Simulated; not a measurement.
# The vacancy V_Cl in AgCl (Fm-3m) at charge −1, part 2 of 2

How does the lattice of AgCl (Fm-3m) respond to V_Cl at charge −1, and which states lie at the filling edge? The model is a cell of 54 host atoms with 1 Cl taken out.

Plane-wave PAW DFT, r2SCAN; relaxation and single points of a defect supercell at fixed charge in a uniform background.

So far: The starting structure; Relaxing the atoms, r2SCAN.

## Step 3: Single point on the relaxed structure

Level of this step: plane-wave PAW DFT, r2SCAN; single point of a charged defect supercell on the structure relaxed with r2SCAN; PAW set soft_1.

Defect states can disperse in a cell of this size, so the energy is taken again at a 2×2×2 shifted mesh, on the relaxed structure. This run also reports how far each state near the gap is spread.

The sampling is now a 2×2×2 shifted mesh.

The input, qm1.point/input.yaml:

```yaml
crystal:
  checkpoint: "../qm1.relax.run"
  host: checkpoint
total_charge: -1
basis:
  ecutwfc: 500
  xc_grid: 2
hamiltonian:
  xc: r2scan
  pseudopotentials: { kind: paw, paw: { folder: soft_1 } }
kpoints:
  mp_grid: { grid: [2, 2, 2], shift: [0.5, 0.5, 0.5] }
scf:
  occupations: { method: fermi_dirac, width: 0.01 }
  max_iter: 60
output:
  forces: true
  eigenvalues: true
  charged_corrections:
    epsilon: 5.33
    static_epsilon: 16.41
    defect_position: [0.5, 0.5, 0.5]
  eigenstates: { localisation: true }
  populations: true
  band_densities: [{ bands: [v1, v1] }, { bands: [c1, c1] }]
  write_density: true
  write_potential: true
  volumetric_format: npy
  elf: true
checkpoint:
  read: "../qm1.relax.run"
  write: "../qm1.point.run"
  compress: false
  write_wavefunctions: false
  write_every: 100000
```

Run with:

```bash
> dft run input.yaml --threads 4 --pin off --max-ram 15073MiB --backend cpu --events-out ev --progress --plain --runs-dir out
```

Numbers of over 12 decimals in the logs are rounded to 6 here.

What it wrote:

```text
[...]
crystal.checkpoint: the structure is that of <dir>, a `relax` run, at its step 8: its result, under r2scan at a charge of -1 e; 53 atoms read, 0 with a starting moment; crystal.structure_sha256 for this input is
[...]
Crystal: 53 atoms, lattice volume = 1151.026 Å³
Basis set: ecut = 500 eV, 29123 PW (Γ), exchange–correlation on 180×180×180 points (8 copies of the dense FFT grid, shifted against one another)
Bands: 418, of which v1, the nominal top of the filled ones, is band 348 counted from 1 (347 counted from 0)
Symmetry: 1 space group operations
[...]
k-points: 4 of 8 (time reversal used)
[...]
SCF iter   7: F=-233504.216918 eV  HF=-233504.216918 eV  |F-HF|=2.27e-9  |Δ(HF+E_count)|=   2.67e-8  Δρ=9.23e-7  dr2=1.28e-8  dr2_τ=5.38e-10  ethr=1.44e-11  ⟨swp⟩=11.0  Hψ=11296  notcnv=0
SCF 1 converged in 7 iterations: F = -233504.216918 eV  dr2 = 1.28e-8
[...]
SCF converged after 7 iterations
Free energy (F): -233504.216918 eV
[...]
Internal energy: -233504.216918 eV  (E = F + TS)
E sigma→0 (E₀):  -233504.216918 eV
Fermi energy:    8.658795 eV
[...]
--- Forces (eV/Å), atoms counted from 1 ---
  atom   1  Ag    -0.00120433    -0.00070981     0.00172655
  atom   2  Cl    -0.00023904     0.00068814     0.00076268
  [... 25 atoms left out ...]
  atom  28  Ag    -0.01120922    -0.01975266     0.05954961
  atom  29  Cl     0.01589770     0.01374028     0.00440434
  [... 2 atoms left out ...]
  atom  32  Ag    -0.01196564     0.05747841    -0.01841269
  atom  33  Cl     0.01191170     0.00605837     0.01285250
  atom  34  Ag    -0.05499606     0.01241572     0.01412035
  [... 4 atoms left out ...]
  atom  39  Cl    -0.00869797     0.01143520     0.00202380
  [... 4 atoms left out ...]
  atom  44  Ag     0.05391544    -0.01453214    -0.01348637
  atom  45  Cl     0.00557308     0.01317697     0.01584355
  atom  46  Ag     0.01342440    -0.05672950     0.01723960
  [... 3 atoms left out ...]
  atom  50  Ag     0.01069854     0.01883952    -0.06038737
  [... 3 atoms left out ...]
  max |Σ_I F_I| component: 5.50e-3 eV/Å
--- Charged-cell corrections in eV (Makov–Payne, q = -1.000 e, ε = 5.330 of the electrons, 16.410 with the ions) ---
[...]
E_corr1          = +0.372282  (monopole, q²α_M/2εL)
  F Makov-Payne    = n/a  (the rows are of the electrons' constant alone; dft place-levels tells what screens the charge)
[...]
--- Band table (eV) ---
[...]
[... further k-points left out ...]
--- Löwdin populations: 53 sites ---
  site symbol       q [e]
     0     Ag     18.4112
     1     Cl      7.5357
  [... 25 atoms left out ...]
    27     Ag     18.5265
    28     Cl      7.5504
  [... 2 atoms left out ...]
    31     Ag     18.5262
    32     Cl      7.5506
    33     Ag     18.5268
  [... 4 atoms left out ...]
    38     Cl      7.5496
  [... 4 atoms left out ...]
    43     Ag     18.5265
    44     Cl      7.5507
    45     Ag     18.5264
  [... 3 atoms left out ...]
    49     Ag     18.5261
  [... 3 atoms left out ...]
  spilling = 0.003144 (of n_electrons = 696.000000)
--- Band densities, each state counted as filled ---
  window                                       electrons  max residual (eV)  cut levels
  bands: [v1, v1]                               2.000000             3.3e-9           1
  bands: [c1, c1]                               2.000000             1.0e-4           0
```

The job ended after 3.4 min (4 threads of Arm Neoverse V2, shared host; peak memory 9.6 GiB).

In the SCF lines HF is the Harris–Foulkes energy and dr2 the Hartree energy of the density residual, in eV; the loop may stop once dr2 is under the threshold and the program's other checks hold. Hψ counts applications of the Hamiltonian.

Under r2SCAN at a 2×2×2 shifted mesh the largest force component on this structure is 0.06 eV/Å.

States next to the filling edge at the first k-point, on the run's own zero (eigenstates.tsv). The participation number counts the atoms that a state is spread over, of 53; bands count from 0.

```tsv
spin	band	energy (eV)	occupation	participation	largest share on	share
both	342	7.320	2.00	24.8	Ag32	0.07
both	343	7.350	2.00	35.5	Ag21	0.05
both	344	7.351	2.00	35.4	Ag52	0.05
both	345	7.386	2.00	39.9	Ag15	0.04
both	346	7.411	2.00	37.0	Ag52	0.04
both	347	7.412	2.00	36.7	Ag27	0.04
both	348	9.736	0.00	49.9	Ag52	0.03
both	349	10.596	0.00	24.3	Ag34	0.07
both	350	10.801	0.00	13.3	Ag32	0.14
both	351	10.803	0.00	13.3	Ag44	0.14
both	352	11.283	0.00	34.3	Ag30	0.06
```

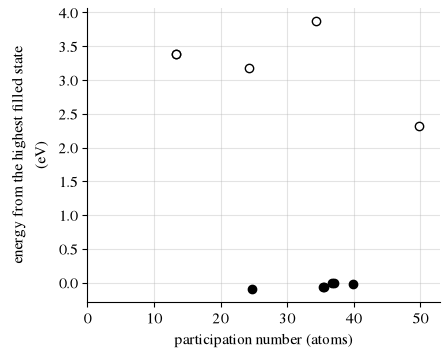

States next to the filling edge at the first k-point: energy against spread. Filled marks are occupied, open marks empty.

Under r2SCAN at the first k-point of a 2×2×2 shifted mesh, the highest filled state is spread over 37 of 53 atoms, and the lowest empty one, 2.32 eV above it, is spread over 50 of 53 atoms.

Löwdin populations of the atoms near the centre, and their excess over far atoms of the same element, which can also hold differences between inequivalent host sites (the log counts sites from 0):

```tsv
atom	distance from the centre (Å)	electrons	excess
Ag50	1.99	18.526	0.126
Ag46	1.99	18.526	0.126
Ag34	1.99	18.527	0.127
Ag44	2.00	18.526	0.126
Ag28	2.00	18.527	0.126
Ag32	2.00	18.526	0.126
Cl29	3.90	7.550	0.006
Cl45	3.90	7.551	0.007
```

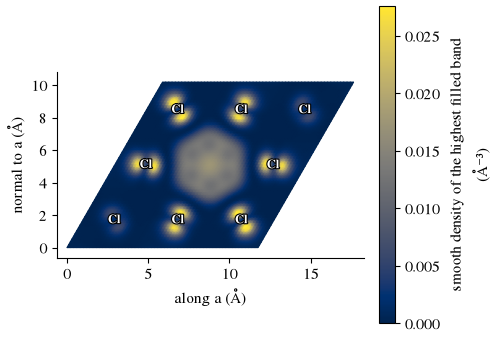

Smooth density of the highest filled band in the ac plane at fractional y = 0.500, through the centre, with atoms of Cl within 0.45 Å of it.

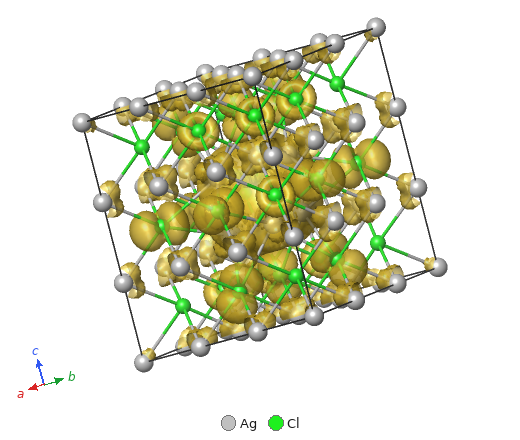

Surface of smooth density of the highest filled band = 0.0045 Å⁻³, which holds about 70 % of the integral of its size. Bonds to atoms that aren't drawn are left out.

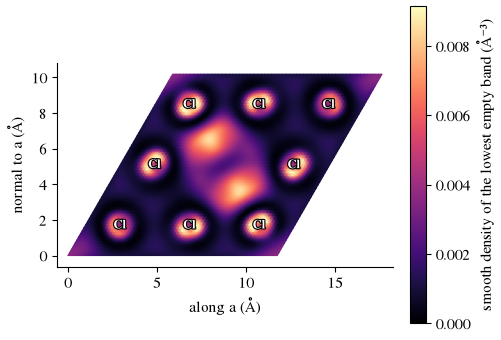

Smooth density of the lowest empty band in the ac plane at fractional y = 0.500, through the centre, with atoms of Cl within 0.45 Å of it.

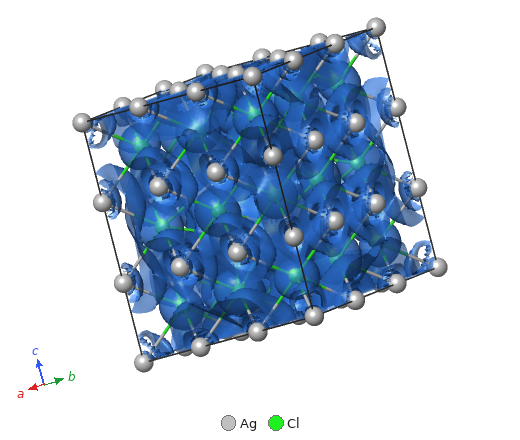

Surface of smooth density of the lowest empty band = 0.0015 Å⁻³, which holds about 70 % of the integral of its size. Bonds to atoms that aren't drawn are left out.

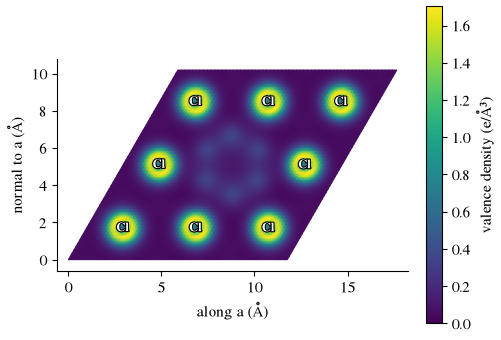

Valence density in the ac plane at fractional y = 0.500, through the centre, with atoms of Cl within 0.45 Å of it. It is the smooth field of the valence electrons, not physical close to the nuclei.

From the caveats of place-levels on the r2SCAN run of this state at a 2×2×2 shifted mesh, each cut to its opening words:

- charge −1: it parts from the run at its places by a charge that spreads by about 2.3 Å along one vector (1.7 Å or more is wide), by its potential at epsilon 5.33, taken [...]
- charge −1: its alignment with the host at atomic sites is doubtful: the cell is too small to show whether the defect's potential has decayed: take a larger one

## Step 4: Outcome

```
charge                                                                 : −1
total moment                                                           : none, the run has no spin polarisation
energy gained in the first finished relaxation of this state as set up : 2.71 eV, from the randomly displaced start
largest displacement from the ideal sites                              : 0.78 Å
atoms nearest to the centre                                            : Ag 1.99, Ag 1.99, Ag 1.99, Ag 2.00, Ag 2.00, Ag 2.00 Å
highest filled state at the first k-point                              : spread over 37 of 53 atoms
lowest empty state at the first k-point                                : 2.32 eV above it, spread over 50 of 53 atoms
```

At charge −1 the cell relaxes by 2.71 eV from its start (a figure that depends in part on that start) in its first finished relaxation; after the last one (r2SCAN) atoms stand up to 0.78 Å from the ideal sites; at the first k-point the highest filled state is spread over 37 of 53 atoms and the lowest empty one lies 2.32 eV above it. place-levels (r2SCAN) holds charge −1 at 0 μB, and puts (0/−1) at 0.13 eV (no change of the lowest state) above the valence top, with a gap of 1.47 eV. The energy fell by 2.715 eV from the randomly displaced start; against the sites as typed, Ag50 ends farthest off, by 0.78 Å, once the mean shift is taken out. Against a neutral run at the same places, place-levels reads the difference in charge as wide (2.28 Å where it is widest against the cell, wide from 1.66 Å); the carrier so read can be that of either run. Keep in mind: r2SCAN makes the gap too small and tends to spread out bound carriers; spin–orbit coupling, which can matter with heavy atoms, is left out.

[Logs are printed without paths, hosts, clocks, repeated set-up lines and the standing remarks that a program may print on its own settings, such as how far it seeks lower states.]

[Hosts, paths, dates, database ids (printed as entryN), source tags and the programs' standing remarks are cut or masked in the printed files.]

[A defect's name tells the site on which it was built; relaxed atoms can leave that site.]

[For some hosts the program warned that the k-mesh of the response run may be too coarse for force constants and the static dielectric constant; such warnings are not shown here.]
